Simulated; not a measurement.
# H_i (bond centre, by O) in LiTaO3 (R3c), charge −1, part 2 of 3

How does the lattice of LiTaO3 (R3c) respond to H_i (bond centre, by O) at charge −1, and which states lie at the filling edge? The model is a cell of 80 host atoms with 1 H put in.

Plane-wave PAW DFT, PBEsol; relaxation and single points of a defect supercell at fixed charge in a uniform background.

So far: Starting point; Relaxing the atoms, PBEsol.

### 3. Relaxation

Level of this step: plane-wave PAW DFT, PBEsol; relaxation of all atoms of a defect supercell at fixed charge in a uniform background.

Each atom starts 0.05 Å or so off its site in a random direction. Forces are taken at one point at (¼, ¼, ¼). The cell holds 1 electron more than the neutral one, with a uniform background that keeps it neutral on the whole.

Run again with a Fermi–Dirac width of 0.01 eV in place of fixed occupations.

qm1.relax_smeared/input.yaml

```yaml
crystal:
  lattice:
    - [5.13920616, 2.96712202, 9.18299694]
    - [-5.13920616, 2.96712202, 9.18299694]
    - [0.0, -5.93424415, 9.18299691]
  atoms:
    - { symbol: Li, position: [0.14120164, 0.14120164, 0.14120164] }
    - { symbol: Li, position: [0.39120164, 0.39120164, 0.39120164] }
    - { symbol: Ta, position: [0.49959563, 0.49959563, 0.49959563] }
    - { symbol: Ta, position: [0.24959563, 0.24959563, 0.24959563] }
    - { symbol: O, position: [0.43227095, 0.30853345, 0.11249782] }
    - { symbol: O, position: [0.18227095, 0.36249782, 0.05853345] }
    - { symbol: O, position: [0.36249782, 0.05853345, 0.18227095] }
    - { symbol: O, position: [0.05853345, 0.18227095, 0.36249782] }
    - { symbol: O, position: [0.11249782, 0.43227095, 0.30853345] }
    - { symbol: O, position: [0.30853345, 0.11249782, 0.43227095] }
    - { symbol: Li, position: [0.14120164, 0.14120164, 0.64120164] }
    - { symbol: Li, position: [0.39120164, 0.39120164, 0.89120164] }
    - { symbol: Ta, position: [0.49959563, 0.49959563, 0.99959563] }
    - { symbol: Ta, position: [0.24959563, 0.24959563, 0.74959563] }
    - { symbol: O, position: [0.43227095, 0.30853345, 0.61249782] }
    - { symbol: O, position: [0.18227095, 0.36249782, 0.55853345] }
    - { symbol: O, position: [0.36249782, 0.05853345, 0.68227095] }
    - { symbol: O, position: [0.05853345, 0.18227095, 0.86249782] }
    - { symbol: O, position: [0.11249782, 0.43227095, 0.80853345] }
    - { symbol: O, position: [0.30853345, 0.11249782, 0.93227095] }
    - { symbol: Li, position: [0.14120164, 0.64120164, 0.14120164] }
    - { symbol: Li, position: [0.39120164, 0.89120164, 0.39120164] }
    - { symbol: Ta, position: [0.49959563, 0.99959563, 0.49959563] }
    - { symbol: Ta, position: [0.24959563, 0.74959563, 0.24959563] }
    - { symbol: O, position: [0.43227095, 0.80853345, 0.11249782] }
    - { symbol: O, position: [0.18227095, 0.86249782, 0.05853345] }
    - { symbol: O, position: [0.36249782, 0.55853345, 0.18227095] }
    - { symbol: O, position: [0.05853345, 0.68227095, 0.36249782] }
    - { symbol: O, position: [0.11249782, 0.93227095, 0.30853345] }
    - { symbol: O, position: [0.30853345, 0.61249782, 0.43227095] }
    - { symbol: Li, position: [0.14120164, 0.64120164, 0.64120164] }
    - { symbol: Li, position: [0.39120164, 0.89120164, 0.89120164] }
    - { symbol: Ta, position: [0.49959563, 0.99959563, 0.99959563] }
    - { symbol: Ta, position: [0.24959563, 0.74959563, 0.74959563] }
    - { symbol: O, position: [0.43227095, 0.80853345, 0.61249782] }
    - { symbol: O, position: [0.18227095, 0.86249782, 0.55853345] }
    - { symbol: O, position: [0.36249782, 0.55853345, 0.68227095] }
    - { symbol: O, position: [0.05853345, 0.68227095, 0.86249782] }
    - { symbol: O, position: [0.11249782, 0.93227095, 0.80853345] }
    - { symbol: O, position: [0.30853345, 0.61249782, 0.93227095] }
    - { symbol: Li, position: [0.64120164, 0.14120164, 0.14120164] }
    - { symbol: Li, position: [0.89120164, 0.39120164, 0.39120164] }
    - { symbol: Ta, position: [0.99959563, 0.49959563, 0.49959563] }
    - { symbol: Ta, position: [0.74959563, 0.24959563, 0.24959563] }
    - { symbol: O, position: [0.93227095, 0.30853345, 0.11249782] }
    - { symbol: O, position: [0.68227095, 0.36249782, 0.05853345] }
    - { symbol: O, position: [0.86249782, 0.05853345, 0.18227095] }
    - { symbol: O, position: [0.55853345, 0.18227095, 0.36249782] }
    - { symbol: O, position: [0.61249782, 0.43227095, 0.30853345] }
    - { symbol: O, position: [0.80853345, 0.11249782, 0.43227095] }
    - { symbol: Li, position: [0.64120164, 0.14120164, 0.64120164] }
    - { symbol: Li, position: [0.89120164, 0.39120164, 0.89120164] }
    - { symbol: Ta, position: [0.99959563, 0.49959563, 0.99959563] }
    - { symbol: Ta, position: [0.74959563, 0.24959563, 0.74959563] }
    - { symbol: O, position: [0.93227095, 0.30853345, 0.61249782] }
    - { symbol: O, position: [0.68227095, 0.36249782, 0.55853345] }
    - { symbol: O, position: [0.86249782, 0.05853345, 0.68227095] }
    - { symbol: O, position: [0.55853345, 0.18227095, 0.86249782] }
    - { symbol: O, position: [0.61249782, 0.43227095, 0.80853345] }
    - { symbol: O, position: [0.80853345, 0.11249782, 0.93227095] }
    - { symbol: Li, position: [0.64120164, 0.64120164, 0.14120164] }
    - { symbol: Li, position: [0.89120164, 0.89120164, 0.39120164] }
    - { symbol: Ta, position: [0.99959563, 0.99959563, 0.49959563] }
    - { symbol: Ta, position: [0.74959563, 0.74959563, 0.24959563] }
    - { symbol: O, position: [0.93227095, 0.80853345, 0.11249782] }
    - { symbol: O, position: [0.68227095, 0.86249782, 0.05853345] }
    - { symbol: O, position: [0.86249782, 0.55853345, 0.18227095] }
    - { symbol: O, position: [0.55853345, 0.68227095, 0.36249782] }
    - { symbol: O, position: [0.61249782, 0.93227095, 0.30853345] }
    - { symbol: O, position: [0.80853345, 0.61249782, 0.43227095] }
    - { symbol: Li, position: [0.64120164, 0.64120164, 0.64120164] }
    - { symbol: Li, position: [0.89120164, 0.89120164, 0.89120164] }
    - { symbol: Ta, position: [0.99959563, 0.99959563, 0.99959563] }
    - { symbol: Ta, position: [0.74959563, 0.74959563, 0.74959563] }
    - { symbol: O, position: [0.93227095, 0.80853345, 0.61249782] }
    - { symbol: O, position: [0.68227095, 0.86249782, 0.55853345] }
    - { symbol: O, position: [0.86249782, 0.55853345, 0.68227095] }
    - { symbol: O, position: [0.55853345, 0.68227095, 0.86249782] }
    - { symbol: O, position: [0.61249782, 0.93227095, 0.80853345] }
    - { symbol: O, position: [0.80853345, 0.61249782, 0.93227095] }
    - { symbol: H, position: [0.591548, 0.430982, 0.528446] }
  host:
    repeats: [2, 2, 2]
    atoms:
      - { symbol: Li, position: [0.28240328, 0.28240328, 0.28240328] }
      - { symbol: Li, position: [0.78240328, 0.78240328, 0.78240328] }
      # ... 8 more atoms of the perfect host
total_charge: -1
basis:
  ecutwfc: 420
  xc_grid: 2
hamiltonian:
  xc: pbesol
kpoints:
  mp_grid: { grid: [1, 1, 1], shift: [0.25, 0.25, 0.25] }
scf:
  occupations: { method: fermi_dirac, width: 0.01 }
  max_iter: 80
output:
  forces: true
  charged_corrections:
    epsilon: [5.06, 5.06, 5.17]
    static_epsilon: [42.66, 42.66, 37.55]
    defect_position: [0.591548, 0.430982, 0.528446]
relax:
  f_tol: 0.02
  max_steps: 80
  random_displacement: { amplitude: 0.05, seed: 4002 }
checkpoint:
  write: "../qm1.relax_smeared.run"
  compress: false
  write_wavefunctions: true
  write_every: 100000
```

Started as:

```console
dft run input.yaml --threads 4 --pin off --max-ram 7536MiB --backend cpu --events-out ev --progress --plain --runs-dir out
```

Numbers of over 12 decimals in the logs are rounded to 6 here.

The program printed:

```text
[...]
Crystal: 81 atoms, lattice volume = 840.170 Å³
Basis set: ecut = 420 eV, 16399 PW (Γ), exchange–correlation on 150×150×150 points (8 copies of the dense FFT grid, shifted against one another)
Bands: 354, of which v1, the nominal top of the filled ones, is band 273 counted from 1 (272 counted from 0)
Symmetry: 1 space group operations
k-points: 1
[...]
SCF iter   1: F=—  HF=-187157.941487 eV  |F-HF|=—  |Δ(HF+E_count)|=         —  Δρ=2.58e-2  dr2=5.38e0  ethr=1.77e-3  ⟨swp⟩=6.0  Hψ=1407  notcnv=0  defer=3
[...]
SCF iter  27: F=-187156.758805 eV  HF=-187156.758810 eV  |F-HF|=5.47e-6  |Δ(HF+E_count)|=   7.39e-7  Δρ=1.75e-5  dr2=6.17e-6  ethr=1.83e-9  ⟨swp⟩=3.0  Hψ=825  notcnv=0
SCF 1 converged in 27 iterations: F = -187156.758805 eV  dr2 = 6.17e-6
[...]
relax step   1: F+E_penalty+E_count = -187156.75880494 eV  Δ(F+E_penalty+E_count) = +0.000e0 eV  max|allowed force component| = 4.569e1 eV/Å  Δτ_max = 0.0000 Å  (27 SCF iters, dr2 threshold 1.00e-5 eV, accepted)
[... the SCF cycles and remarks between the steps are left out from here to the last step ...]
relax step   2: F+E_penalty+E_count = -187167.29504323 eV  Δ(F+E_penalty+E_count) = -1.054e1 eV  max|allowed force component| = 1.276e1 eV/Å  Δτ_max = 0.1858 Å  (18 SCF iters, dr2 threshold 1.00e-4 eV, accepted)
relax step   3: F+E_penalty+E_count = -187169.92615798 eV  Δ(F+E_penalty+E_count) = -2.631e0 eV  max|allowed force component| = 4.759e0 eV/Å  Δτ_max = 0.1601 Å  (10 SCF iters, dr2 threshold 1.00e-4 eV, accepted)
relax step   4: F+E_penalty+E_count = -187170.97901168 eV  Δ(F+E_penalty+E_count) = -1.053e0 eV  max|allowed force component| = 9.606e-1 eV/Å  Δτ_max = 0.1948 Å  (7 SCF iters, dr2 threshold 1.00e-4 eV, accepted)
relax step   5: F+E_penalty+E_count = -187171.26020247 eV  Δ(F+E_penalty+E_count) = -2.812e-1 eV  max|allowed force component| = 1.030e0 eV/Å  Δτ_max = 0.1957 Å  (7 SCF iters, dr2 threshold 5.77e-5 eV, accepted)
relax step   6: F+E_penalty+E_count = -187171.55012887 eV  Δ(F+E_penalty+E_count) = -2.899e-1 eV  max|allowed force component| = 9.702e-1 eV/Å  Δτ_max = 0.2000 Å  (7 SCF iters, dr2 threshold 6.63e-5 eV, accepted)
relax step   7: F+E_penalty+E_count = -187171.85522222 eV  Δ(F+E_penalty+E_count) = -3.051e-1 eV  max|allowed force component| = 1.623e0 eV/Å  Δτ_max = 0.1951 Å  (7 SCF iters, dr2 threshold 1.00e-4 eV, accepted)
relax step   8: F+E_penalty+E_count = -187172.22190046 eV  Δ(F+E_penalty+E_count) = -3.667e-1 eV  max|allowed force component| = 2.845e0 eV/Å  Δτ_max = 0.1955 Å  (6 SCF iters, dr2 threshold 1.00e-4 eV, accepted)
relax step   9: F+E_penalty+E_count = -187172.65662823 eV  Δ(F+E_penalty+E_count) = -4.347e-1 eV  max|allowed force component| = 2.788e0 eV/Å  Δτ_max = 0.1997 Å  (7 SCF iters, dr2 threshold 1.00e-4 eV, accepted)
relax step  10: F+E_penalty+E_count = -187173.00186052 eV  Δ(F+E_penalty+E_count) = -3.452e-1 eV  max|allowed force component| = 1.581e0 eV/Å  Δτ_max = 0.2000 Å  (8 SCF iters, dr2 threshold 1.00e-4 eV, accepted)
relax step  11: F+E_penalty+E_count = -187173.12523699 eV  Δ(F+E_penalty+E_count) = -1.234e-1 eV  max|allowed force component| = 5.611e-1 eV/Å  Δτ_max = 0.2000 Å  (8 SCF iters, dr2 threshold 1.00e-4 eV, accepted)
relax step  12: F+E_penalty+E_count = -187173.16264021 eV  Δ(F+E_penalty+E_count) = -3.740e-2 eV  max|allowed force component| = 4.631e-1 eV/Å  Δτ_max = 0.1351 Å  (9 SCF iters, dr2 threshold 3.97e-5 eV, accepted)
relax step  13: F+E_penalty+E_count = -187173.19490657 eV  Δ(F+E_penalty+E_count) = -3.227e-2 eV  max|allowed force component| = 3.345e-1 eV/Å  Δτ_max = 0.0794 Å  (8 SCF iters, dr2 threshold 2.70e-5 eV, accepted)
relax step  14: F+E_penalty+E_count = -187173.16144741 eV  Δ(F+E_penalty+E_count) = +3.346e-2 eV  max|allowed force component| = 4.612e-1 eV/Å  Δτ_max = 0.0946 Å  (8 SCF iters, dr2 threshold 5.84e-5 eV, rejected (line search))
relax step  15: F+E_penalty+E_count = -187173.21088165 eV  Δ(F+E_penalty+E_count) = -1.598e-2 eV  max|allowed force component| = 1.685e-1 eV/Å  Δτ_max = 0.0216 Å  (12 SCF iters, accepted)
relax step  16: F+E_penalty+E_count = -187173.21131025 eV  Δ(F+E_penalty+E_count) = -4.286e-4 eV  max|allowed force component| = 1.638e-1 eV/Å  Δτ_max = 0.0048 Å  (6 SCF iters, dr2 threshold 7.21e-6 eV, accepted)
relax step  17: F+E_penalty+E_count = -187173.21298656 eV  Δ(F+E_penalty+E_count) = -1.676e-3 eV  max|allowed force component| = 1.231e-1 eV/Å  Δτ_max = 0.0173 Å  (7 SCF iters, dr2 threshold 6.81e-6 eV, accepted)
relax step  18: F+E_penalty+E_count = -187173.21365336 eV  Δ(F+E_penalty+E_count) = -6.668e-4 eV  max|allowed force component| = 1.856e-2 eV/Å  Δτ_max = 0.0039 Å  (5 SCF iters, dr2 threshold 8.57e-6 eV, accepted)
[...]
SCF iter   6: F=-187173.213657 eV  HF=-187173.213657 eV  |F-HF|=3.28e-8  |Δ(HF+E_count)|=   1.81e-8  Δρ=1.40e-6  dr2=3.62e-8  ethr=1.83e-11  ⟨swp⟩=4.0  Hψ=897  notcnv=0
SCF 19 converged in 6 iterations: F = -187173.213657 eV  dr2 = 3.62e-8
relax step  19: F+E_penalty+E_count = -187173.21365688 eV  Δ(F+E_penalty+E_count) = -3.518e-6 eV  max|allowed force component| = 1.820e-2 eV/Å  Δτ_max = 0.0000 Å  (6 SCF iters, accepted)
NSCF: frozen V_eff on 1 k-points
the band table was solved once a step of the walk had ended and its energy, with any forces and stress, was formed, with the checks that follow a solve (1443 applications of the Hamiltonian). They found nothing against the state; [...]
SCF converged after 6 iterations
Free energy (F): -187173.213657 eV
[...]
Internal energy: -187173.203513 eV  (E = F + TS)
E sigma→0 (E₀):  -187173.208585 eV
Entropy (-TS):   -0.010143 eV (-0.125 meV/atom)
Fermi energy:    11.559611 eV
[...]
--- Forces (eV/Å), atoms counted from 1 ---
  atom   1  Li     0.00098223    -0.00138424     0.00009070
  atom   2  Li     0.00198446     0.00162136    -0.00037694
  atom   3  Ta    -0.00817321     0.00900146     0.00642611
  [... 11 atoms left out ...]
  atom  15  O      0.00323417    -0.00392581    -0.00338623
  [... 21 atoms left out ...]
  atom  37  O      0.00089116    -0.00123808     0.00002785
  [... 4 atoms left out ...]
  atom  42  Li     0.00443205    -0.00129281    -0.00313265
  [... 6 atoms left out ...]
  atom  49  O     -0.00102212    -0.00193530    -0.00026595
  [... 1 atom left out ...]
  atom  51  Li    -0.00068481     0.00440996    -0.00207965
  [... 2 atoms left out ...]
  atom  54  Ta     0.00334555    -0.00265535    -0.01419720
  [... 1 atom left out ...]
  atom  56  O     -0.01209247    -0.00312271     0.01785813
  [... 11 atoms left out ...]
  atom  68  O     -0.00021053    -0.00503632    -0.00546713
  [... 12 atoms left out ...]
  atom  81  H      0.00799154     0.00311804    -0.01040867
  max |Σ_I F_I| component: 1.37e-5 eV/Å
[...]
--- Band table (eV) ---
[...]
--- Relaxed structure (19 steps of the walk, 18 accepted, 0 SCFs on fresh bases) ---
  F+E_penalty+E_count = -187173.21365688 eV   max|allowed force component| = 1.820e-2 eV/Å
  atoms:
    - { symbol: Li, position: [0.137778, 0.140836, 0.141694] }
    - { symbol: Li, position: [0.387237, 0.390098, 0.385752] }
    - { symbol: Ta, position: [0.480879, 0.510698, 0.494988] }
    [... 11 atoms left out ...]
    - { symbol: O, position: [0.431063, 0.310198, 0.614759] }
    [... 21 atoms left out ...]
    - { symbol: O, position: [0.366393, 0.557113, 0.684986] }
    [... 4 atoms left out ...]
    - { symbol: Li, position: [0.901109, 0.402833, 0.385857] }
    [... 6 atoms left out ...]
    - { symbol: O, position: [0.608621, 0.436210, 0.309842] }
    [... 1 atom left out ...]
    - { symbol: Li, position: [0.621995, 0.130231, 0.654273] }
    [... 2 atoms left out ...]
    - { symbol: Ta, position: [0.749710, 0.241355, 0.753499] }
    [... 1 atom left out ...]
    - { symbol: O, position: [0.696332, 0.356511, 0.541320] }
    [... 11 atoms left out ...]
    - { symbol: O, position: [0.558729, 0.682156, 0.366275] }
    [... 12 atoms left out ...]
    - { symbol: H, position: [0.745688, 0.277828, 0.489928] }
```

Wall time 6.2 min (4 threads of Arm Neoverse V1, shared host); peak memory 2 GiB.

Relaxation path:

```csv
step,energy less that of the first step (eV),largest force component (eV/Å)
1,0.0000,45.6886
2,-10.5362,12.7610
3,-13.1674,4.7595
4,-14.2202,0.9606
5,-14.5014,1.0302
6,-14.7913,0.9702
7,-15.0964,1.6231
8,-15.4631,2.8449
9,-15.8978,2.7882
10,-16.2431,1.5809
11,-16.3664,0.5611
12,-16.4038,0.4631
13,-16.4361,0.3345
14,-16.4026,0.4612
15,-16.4521,0.1685
16,-16.4525,0.1638
17,-16.4542,0.1231
18,-16.4548,0.0186
19,-16.4549,0.0182
```

Relaxation step 14 was tried and not accepted.

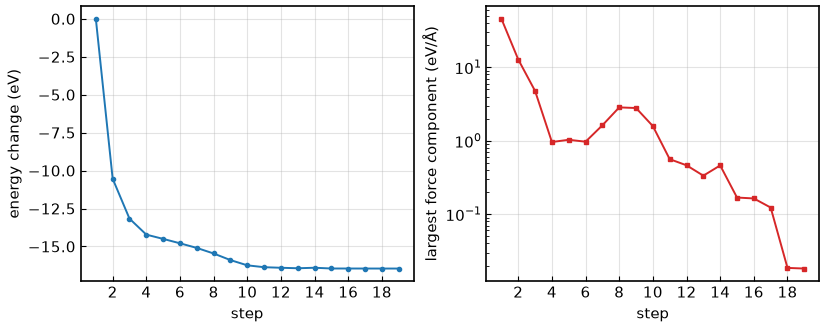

Energy and largest force along the relaxation.

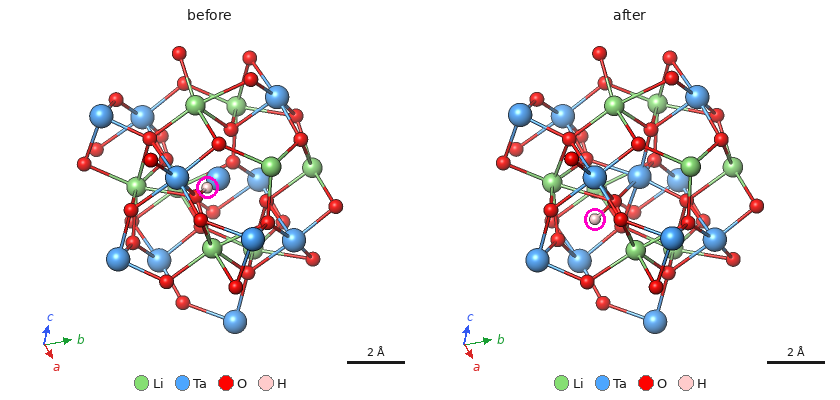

Before and after: the atoms that start within 5 Å of the centre. H81, which moves most, is ringed if it is among them.

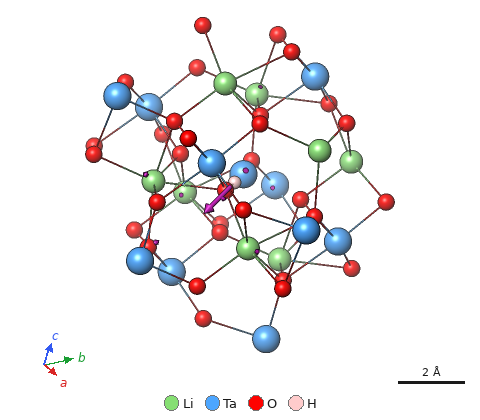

Displacements in the relaxation from the typed sites near the centre, scaled, the mean shift taken out; the longest in the cell stands for 1.63 Å.

The atoms that moved most (Å, from the sites as typed, ahead of the random displacement, the mean shift of all atoms taken out):

```csv
atom,dx,dy,dz,length
H81,1.579,0.235,-0.344,1.633
O50,-0.163,-0.006,0.166,0.233
Li51,-0.043,-0.163,-0.156,0.230
Ta3,-0.154,0.009,-0.111,0.190
O56,0.102,0.130,-0.083,0.185
Li42,-0.010,0.100,0.150,0.180
Li31,-0.101,-0.035,-0.010,0.107
Ta24,-0.034,0.027,-0.093,0.103
```

The largest force component ends at 0.0182 eV/Å, within the tolerance of 0.02 eV/Å. The energy fell by 16.45 eV, counted from the randomly displaced start.

Neighbours of H81 at the end:

```csv
atom,distance (Å)
O56,1.015
O50,1.651
Li51,2.037
Li42,2.179
O49,2.390
O57,2.427
Ta3,2.573
O8,2.649
Ta54,2.703
```

[end of part 2 of 3]

[Logs are printed without paths, hosts, clocks, repeated set-up lines and the standing remarks that a program may print on its own settings, such as how far it seeks lower states.]

[Hosts, paths, dates, database ids (printed as entryN), source tags and the programs' standing remarks are cut or masked in the printed files.]

[A defect's name tells the site on which it was built; relaxed atoms can leave that site.]

[For some hosts the program warned that the k-mesh of the response run may be too coarse for force constants and the static dielectric constant; such warnings are not shown here.]
